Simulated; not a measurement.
K2TiCl6. A set of calculations on one system.

Space group Fm-3m.

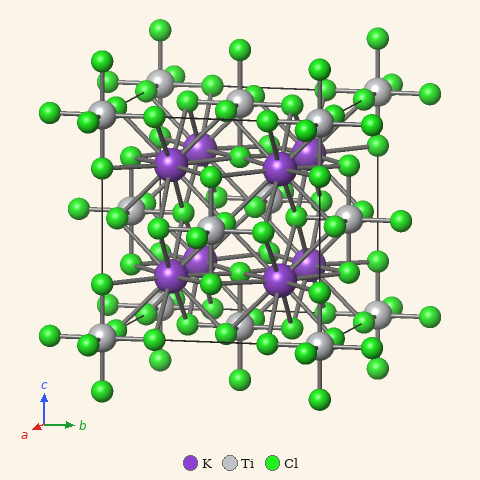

The conventional cell.

Input

```
crystal:
  lattice:
    - [0.0, 4.896, 4.896]
    - [4.896, 0.0, 4.896]
    - [4.896, 4.896, 0.0]
  atoms:
    - { symbol: K, position: [0.25, 0.25, 0.25] }
    - { symbol: K, position: [0.75, 0.75, 0.75] }
    - { symbol: Ti, position: [0.0, 0.0, 0.0] }
    - { symbol: Cl, position: [0.76, 0.24, 0.24] }
    - { symbol: Cl, position: [0.24, 0.76, 0.24] }
    - { symbol: Cl, position: [0.24, 0.76, 0.76] }
    - { symbol: Cl, position: [0.76, 0.24, 0.76] }
    - { symbol: Cl, position: [0.24, 0.24, 0.76] }
    - { symbol: Cl, position: [0.76, 0.76, 0.24] }
basis:
  ecutwfc: 420
  fft_grid_basis: typed
kpoints:
  mp_grid: { grid: [6, 6, 6] }
hamiltonian:
  xc: pbe
  pseudopotentials: { kind: paw }
scf:
  occupations: { method: gaussian, width: 0.05 }
output:
  forces: true
  stress: true
  eigenvalues: true
  bader: true
  write_density: true
  volumetric_format: npy
  elf: true
```

Command:

```sh
dft run input.yaml --threads 2 --pin off --max-ram 4096MiB --backend cpu --events-out ev --progress --plain --runs-dir out
```

The picture shows the conventional cell (a = 9.79 Å, b = 9.79 Å, c = 9.79 Å, α = 90.00°, β = 90.00°, γ = 90.00°).

Method: DFT PBE, scalar-relativistic, plane waves, PAW.

Core electrons are frozen (PAW), so the maps are meaningful between the atoms, not at the nuclei.

### 1. Bonding charge

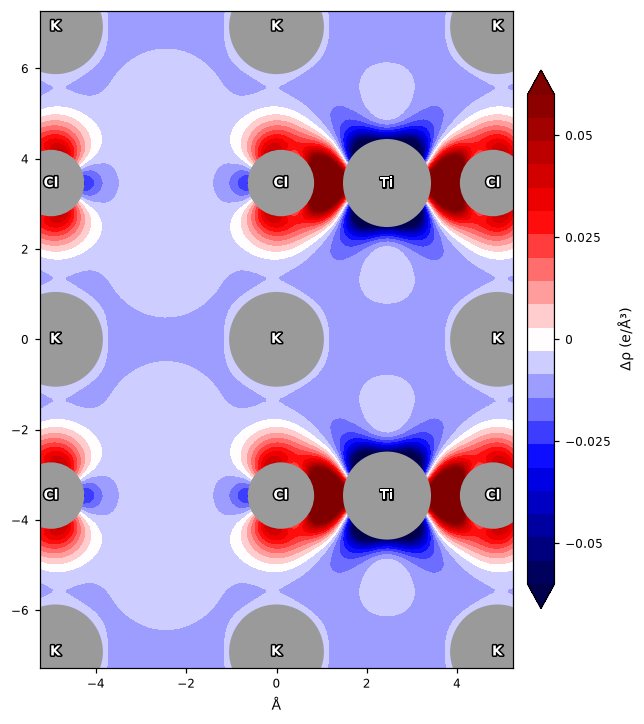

Deformation density (self-consistent density less superposed neutral spherical atoms): a map on the (101) plane of the conventional cell, with grey discs over the atomic cores. Cores are masked to 1.0 Å (K), 1.0 Å (Ti) and 0.7 Å (Cl).

Question: Describe the bonding charge.

Answer: Cl–Ti (2.35 Å): Δρ is +0.13 e/Å³ at the midpoint, with a peak of 0.15 e/Å³ 1.0 Å from Cl: bond charge of a polar bond.
- Cl–K (3.46 Å): Δρ is about zero at the midpoint, so little or no bond charge builds up halfway.
- Over the whole cell, outside the masked cores, the largest gain, 0.15 e/Å³, lies 1.1 Å from a chlorine nucleus and 1.3 Å from a titanium one, and the largest loss lies at the edge of the masked core of Ti.
- The rearranged charge, half the integral of |Δρ|, is about 0.16 e an atom.
- Bader charges: K +0.88, Ti +2.01 and Cl −0.63 e.

### 2. One group of states

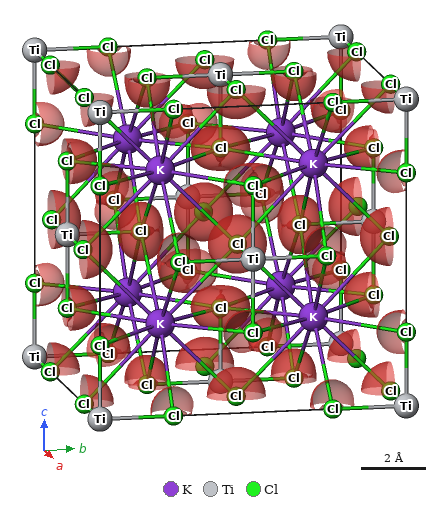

Density of the Kohn–Sham states from −0.6 to 0.0 eV about the valence-band maximum (the top of the valence band), scaled to one electron a cell: red surface at 0.02 1/Å³, in the conventional cell seen slightly off an axis.

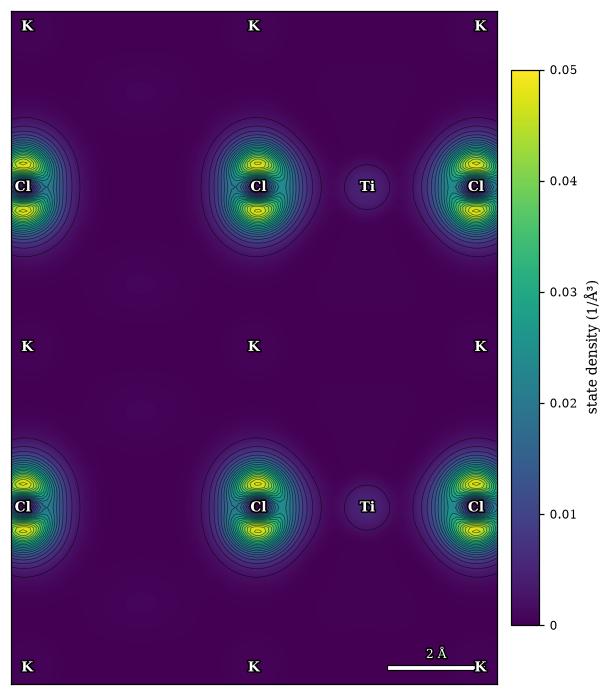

Second picture: a map on the (101) plane of the conventional cell.

Question: Describe these states.

Answer: Löwdin projections on the PAW files' atomic orbitals give Cl 3p (over 95 %).
- In space (atomic cells sized by Bader volumes) the density divides as Cl over 95 %, K little and Ti little.
- It nearly vanishes midway along the shortest Cl–K contact.

### 3. Taking out a sublattice

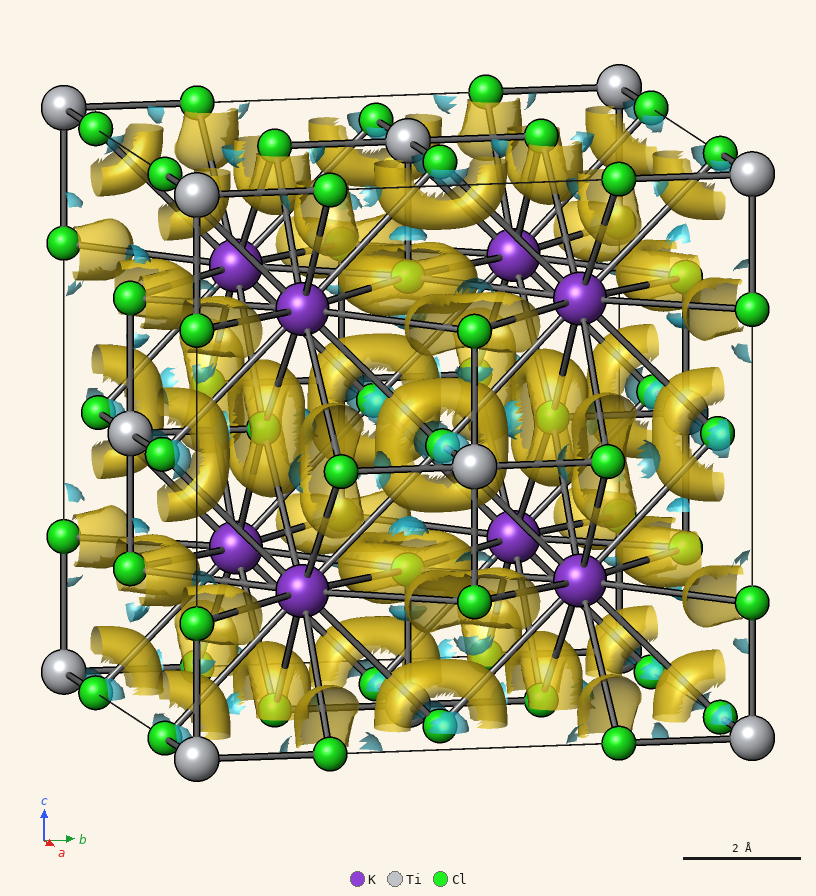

Density of the crystal less the densities of its K sublattice and of the rest (Ti and Cl), each computed alone with the atoms in place (the rest with spin, the K sublattice without): yellow surfaces at +0.015 and cyan ones at −0.015 e/Å³, in the conventional cell seen slightly off an axis (the regions close to the nuclei are left out). Cores are masked to 1.0 Å (K), 1.0 Å (Ti) and 0.7 Å (Cl).

Question: Which way does charge flow, and where does it go?

Answer: Over the whole cell, outside the masked cores, the largest gain lies at the edge of the masked core of Cl, and the largest loss lies at the edge of the masked core of Cl.
About 0.4 e is rearranged for each K atom.
By Bader's partition K carries +0.88 e, so it gives electrons to the rest.

Question: How much energy binds the K sublattice to the rest, with both frozen?

Answer: E(crystal) − E(K sublattice) − E(rest) is −5.3 eV for each K atom (negative: bound). The references are the frozen sublattices, not the elements, so this isn't a formation energy. A moment in a sublattice run without spin would make it less negative.

### 4. Holes and electrons

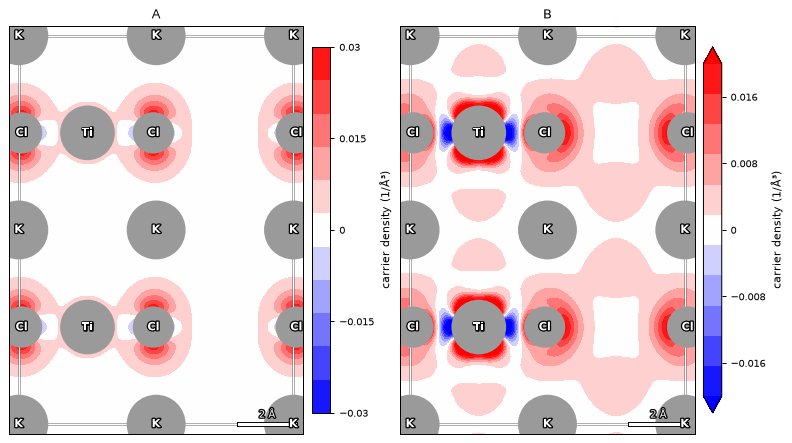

K2TiCl6, doped once with holes and once with electrons (0.25 e in the calculation's cell of 9 atoms, uniform background, atoms fixed). Each panel shows the carrier's density (positive where it sits) on the (011) plane of the conventional cell; grey discs cover the cores. Cores are masked to 1.0 Å (K), 1.0 Å (Ti) and 0.7 Å (Cl).

Question: Tell the hole from the electron.

Answer: A is the hole: outside the cores it is densest at the edge of the masked core of Cl; it divides as Cl about 90 %, K little and Ti little. B is the electron: outside the cores it is densest at the edge of the masked core of Ti; it divides as Cl about 75 %, Ti about 15 % and K little. Shares are sums over atomic cells sized by the Bader volumes, which fill 20 % (K), under 10 % (Ti) and 80 % (Cl) of the cell, so only an excess over these marks a preference; they are shares of the net change, screening included, and the band-edge orbitals themselves can be more concentrated.

### 5. Putting it together

The hole favours Cl (90 % of it on 80 % of the volume), in line with the top of the valence band, which is mainly Cl 3p. The electron favours Ti (15 % of it on under 10 % of the volume), in line with the bottom of the conduction band, which is mainly Ti 3d. A carrier enters the states at the band edge, and screening then spreads part of it over the cell.

Time and hardware: 6 timed runs behind this (inputs of 2 to 9 atoms) needed 3.4 to 32 s of wall time each (median 27 s), on 2 threads of Arm Neoverse V1. The hosts were shared, and the program was a development build.
